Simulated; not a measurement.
# Ta: single-point calculation

The run: single-point calculation of Ta (1 atom in the cell). Method and program: DFT PBEsol, scalar-relativistic, plane waves, PAW, PAW set soft_1, no spin polarisation.

The structure derives from an entry of the Crystallography Open Database. Figures and captions count atoms from 1; the log counts them from 0 in places.

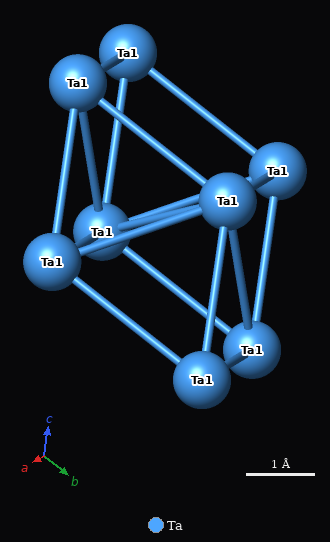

**Figure 1.** The structure (ball-and-stick view of the cell of the calculation, seen slightly off an axis; atoms are numbered from 1 in the order of the input).

Input:
```yaml
crystal:
  lattice:
    - [-1.4084601333, 1.4084601333, 2.0464925737]
    - [1.4084601333, -1.4084601333, 2.0464925737]
    - [1.4084601333, 1.4084601333, -2.0464925737]
  atoms:
    - { symbol: Ta, position: [0.0, 0.0, 0.0] }
basis:
  ecutwfc: 420
kpoints:
  mp_grid: { grid: [22, 22, 22] }
hamiltonian:
  xc: pbesol
  pseudopotentials: { kind: paw, paw: { folder: soft_1 } }
scf:
  occupations: { method: gaussian, width: 0.15 }
output:
  forces: true
  stress: true
  eigenvalues: true
  write_density: true
  write_potential: true
  elf: true
  volumetric_format: npy
```

Machine: 1 thread of Arm Neoverse V2, 24 GiB of memory available, shared host.

Run as:
```bash
dft run input.yaml --threads 1 --pin off --max-ram 2048MiB --backend cpu --events-out ev --progress --plain --runs-dir out
```

The program's output:
```
Warning: [file] the record states the generating functional pbe (its physics header spells it `PBE`), which answers neither for hamiltonian.xc's functional nor for the pbesol family's — results may be inconsistent (PPs are generated against a specific XC)
Engine: dft, aarch64-unknown-linux-gnu
Pseudopotentials: kind: paw
Pseudopotential: Ta, paw, valence charge 13, recommended cutoff 420 eV (normal), [file]
Functional definition: PBEsol
  exchange = pbesol_x
  correlation = pbesol_c
Crystal: 1 atoms, lattice volume = 16.239 Å³
Basis set: ecut = 420 eV, 331 PW (Γ), exchange–correlation on 40×40×40 points (8 copies of the dense FFT grid, shifted against one another)
Bands: 11, of which v1, the nominal top of the filled ones, is band 7 counted from 1 (6 counted from 0)
Symmetry: 16 space group operations
Space group: I4/mmm (ITA 139), of the structure as read, at distance tolerance 2.5e-5 Å
k-points: 834 of 10648
Non-local potential: Ta, projectors of the file, l = 0: 3, l = 1: 2, l = 2: 2, l = 3: 1
PAW form: soft (Blöchl's): semilocal exchange-correlation on the pseudo side does not see the compensation charge
PAW frozen core: Ta, regenerated for the run's functional, and the local potential with it (the file was generated under x = pbe(κ = 0.804, μ = 0.2195149727645171), c = pbe(β = 0.06672455060314922))
PAW one-centre angular grid: Ta, 590 points (default); XC on 64 Gauss nodes
Initial density: superposition of atomic densities (chi_scale 0.1, normalization cell)
Initial wavefunctions: pseudopotential atomic-orbital guess
Functional: x = pbesol(κ = 0.804, μ = 0.12345679012345678), c = pbesol(β = 0.046)
SCF iter   1: F=—  HF=-9807.109712 eV  |F-HF|=—  |Δ(HF+E_count)|=         —  Δρ=4.46e-2  dr2=2.92e-1  ethr=3.10e-3  ⟨swp⟩=5.0  Hψ=47402  notcnv=0
preconditioner: auto → none  [metal: Δε(μ)=0.002 eV  Ē_g=9.195 eV  σ=0.150 eV  W_gap=0.01  n_scr=0 (ndim 8)  ℏωp=20.6 eV  f_vac=0.000  D(μ)=1.09/eV (n_scr^D=14)]
SCF iter   2: F=—  HF=-9807.000758 eV  |F-HF|=—  |Δ(HF+E_count)|=   1.09e-1  Δρ=1.69e-2  dr2=2.59e-2  ethr=2.24e-3  ⟨swp⟩=2.5  Hψ=20901  notcnv=0  defer=162
SCF iter   3: F=—  HF=-9806.995194 eV  |F-HF|=—  |Δ(HF+E_count)|=   5.56e-3  Δρ=4.00e-3  dr2=9.64e-4  ethr=1.99e-4  ⟨swp⟩=2.4  Hψ=12195  notcnv=0  defer=162
SCF iter   4: F=—  HF=-9806.995167 eV  |F-HF|=—  |Δ(HF+E_count)|=   2.69e-5  Δρ=1.65e-4  dr2=1.17e-6  ethr=7.42e-6  ⟨swp⟩=1.0  Hψ=9012  notcnv=0  defer=162
SCF iter   5: F=—  HF=-9806.995168 eV  |F-HF|=—  |Δ(HF+E_count)|=   1.36e-6  Δρ=2.55e-5  dr2=3.37e-8  ethr=7.69e-10  ⟨swp⟩=10.3  Hψ=65752  notcnv=0
SCF iter   6: F=-9806.995168 eV  HF=-9806.995168 eV  |F-HF|=4.00e-11  |Δ(HF+E_count)|=   1.44e-8  Δρ=4.35e-6  dr2=6.09e-10  ethr=2.60e-10  ⟨swp⟩=5.1  Hψ=43590  notcnv=0
SCF 1 converged in 6 iterations: F = -9806.995168 eV  dr2 = 6.09e-10
  greatest PAW one-centre occupation: 0.999 electrons in one spin orbital (limit 2), on the Ta atom at site 0 (counted from 0), in its partial waves of l = 0
```

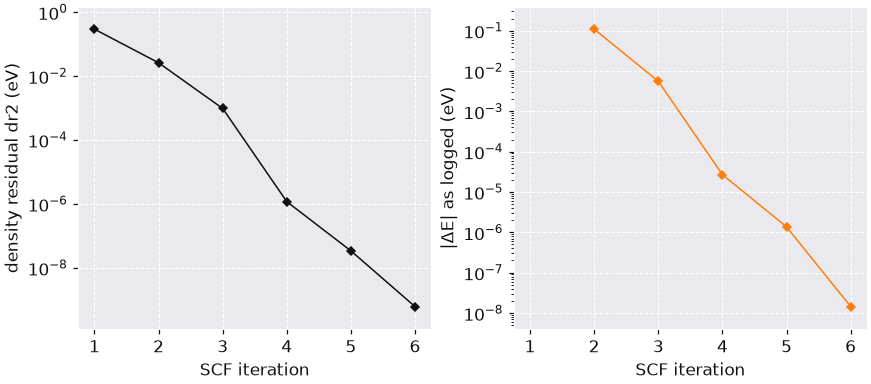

**Figure 2.** Convergence of the self-consistent field: density residual dr2 and size of the energy change against the SCF iteration. The residual falls at every step.

```
SCF converged after 6 iterations
Free energy (F): -9806.995168 eV
Harris-Foulkes:  -9806.995168 eV  (|F-HF|=4.00e-11)
Internal energy: -9806.982620 eV  (E = F + TS)
E sigma→0 (E₀):  -9806.988894 eV
Entropy (-TS):   -0.012548 eV (-12.548 meV/atom)
Fermi energy:    21.046555 eV
--- Per-component energies (eV) ---
  E_band       = -76.193727
  E_kinetic    = 398.516176
  E_local      = -489.446095  (includes V_loc(G=0)·N_el)
  E_nonlocal   = -8.273365
  E_hartree    = 182.040008
  E_xc         = -320.651577
  E_vxc        = -235.828959  (∫ρ·V_xc dr)
  E_paw        = -8181.595151  (= ΣΔE_a)
  E_vpaw       = -105.241444  (= ΣTr[D̂ρ^β])
  E_aug_tail   = 0.000102  (compensation charges beyond the density's cutoff)
  E_ewald      = -1387.786430
  E_core_change = 0.213713  (= ΣΔE_core)
  E_smearing   = -0.012548  (= −TS)
  E_closure    = 0.000000  (closes the sum)
  Σ components = -9806.995168   (vs F -9806.995168, Δ=0.00e0)
--- Forces (eV/Å), atoms counted from 1 ---
  atom   1  Ta    -0.00000000    -0.00000000    -0.00000000
  max |Σ_I F_I| component: 4.93e-32 eV/Å
--- Stress (GPa, compression-positive) ---
       25.891659       0.000000       0.000000
        0.000000      25.891659       0.000000
        0.000000       0.000000      32.794969
  P = ⅓ Tr σ = 28.1928 GPa (281.928 kbar)
--- Band table (eV; the first three rows and the last of 834) ---
  k-point 0: bands = ["-46.1899", "-11.9587", "-11.9507", "-11.9507", "12.3081", "21.1201", "21.5244", "21.5244", "24.7090", "25.3285", "33.5053"]
  k-point 1: bands = ["-46.1852", "-11.9876", "-11.9705", "-11.9647", "12.4445", "21.2076", "21.3661", "21.5988", "24.6921", "25.2015", "33.7954"]
  k-point 2: bands = ["-46.1716", "-12.0935", "-12.0053", "-12.0049", "12.8430", "20.9369", "21.4689", "21.8215", "24.3803", "25.1189", "34.6187"]
  k-point 833: bands = ["-45.9767", "-13.4887", "-12.4914", "-12.4914", "15.7231", "16.9428", "24.5629", "27.9546", "28.7926", "28.7926", "33.5799"]
```

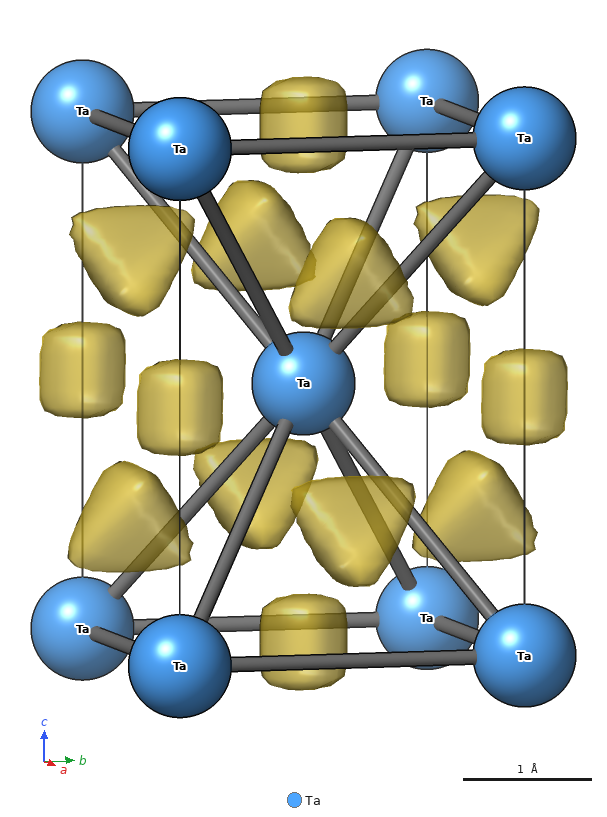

**Figure 3.** Isosurface of the ELF at 0.5 (yellow), seen slightly off an axis. Only the valence region is drawn (cores and ρ < 0.01 e/Å³ removed). Sticks mark near contacts. The outline is the cell set on symmetry axes. Along the contacts the grid gives the following. Ta–Ta (2.82 Å): the ELF is about 0.30 at the midpoint (no localised pair between them). Core electrons are frozen (PAW), so the fields are smoothed inside the atomic spheres.

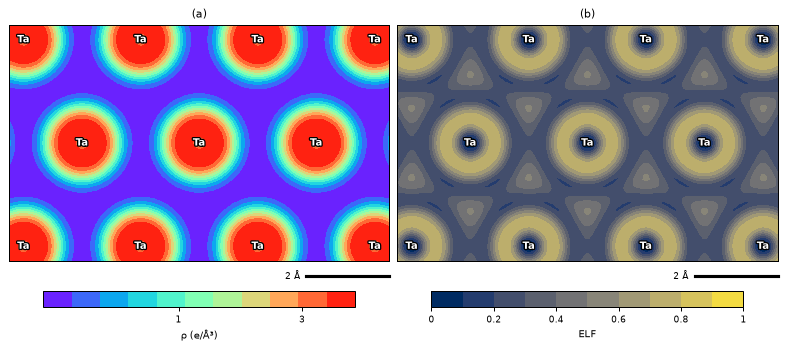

**Figure 4.** (a) valence electron density; (b) ELF on the (011) plane of the conventional cell. The section cuts through Ta sites. Ta–Ta (2.82 Å): ρ is about 0.33 e/Å³ halfway; the ELF is about 0.30 at the midpoint; no shared electron pair. Away from the nuclei the density in this plane falls to 0.3 e/Å³ at its lowest. The strong features right at Ta lie inside the PAW spheres (semicore, d or f shells) and say nothing about bonding.

Key numbers:

| quantity | value |
| --- | --- |
| outcome | converged |
| space group (tolerance 0.01 Å) | I4/mmm (139) |
| electrons treated | 13 |
| free energy | −9806.9952 eV |
| Fermi energy | 21.047 eV |
| gap on the k-point mesh | none (metallic) |
| pressure | 28.19 GPa |
| largest force (length of the vector) | under 0.001 eV/Å |
| wall time | 11 s |
| peak memory | 0.4 GiB |

Remarks:

The program warns: the PAW datasets were made with another functional. Spin–orbit coupling is left out, which matters for Ta. The cell is under a pressure of 28 GPa at this level, so it is not at its equilibrium volume.
